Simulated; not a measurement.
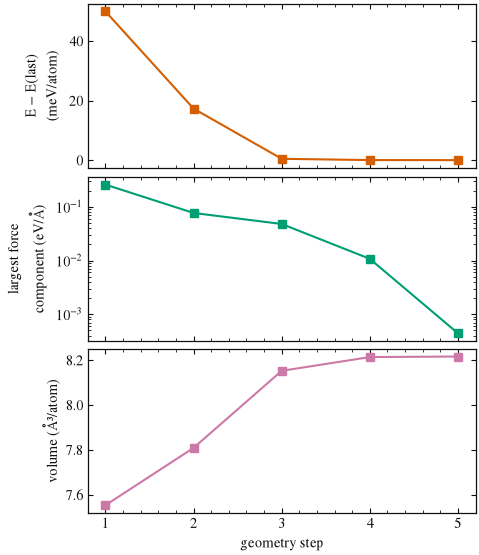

History of a geometry optimisation. Atoms and cell relax. A closing SCF on a freshly chosen basis isn't drawn.

```
crystal:
  lattice:
    - [4.14120332, 0.0, 0.0]
    - [0.0, 4.14120332, 0.0]
    - [0.0, 0.0, 2.64246701]
  atoms:
    - { symbol: Si, position: [0.0, 0.0, 0.0] }
    - { symbol: Si, position: [0.5, 0.5, 0.5] }
    - { symbol: O, position: [0.30615, 0.30615, 0.0] }
    - { symbol: O, position: [0.19385, 0.80615, 0.5] }
    - { symbol: O, position: [0.69385, 0.69385, 0.0] }
    - { symbol: O, position: [0.80615, 0.19385, 0.5] }
  symmetry: { tolerance: 0.0003 }
kpoints:
  mp_grid: { grid: [4, 4, 7], shift: [0, 0, 0] }
magnetization:
  spin_polarized: false
scf:
  occupations: { method: fermi_dirac }
  lower_state_search: light
hamiltonian:
  pseudopotentials: { kind: paw }
  xc: rpbe
basis:
  ecutwfc: 500
output:
  forces: true
  stress: true
  eigenvalues: true
relax:
  max_steps: 40
  cell: {}
```

Command:
```bash
dft run input.yaml --threads 1 --pin off --max-ram 2560MiB --backend cpu --events-out ev --progress --plain --runs-dir out
```

How did the optimisation end?

The optimisation met its thresholds at geometry 5, counting the start as the first. The energy fell by about 50 meV/atom from the first step to the last. The largest force component goes from about 0.26 eV/Å at the start to 4 × 10⁻⁴ eV/Å at the end.

Was the starting cell too large or too small?

The volume grows from 7.55 to 8.22 Å³ per atom (+8.8 %). The start was compressed.

The calculation behind this (6 atoms in its input) took 11 s of wall time on one thread (processor not recorded). The program was a development build.
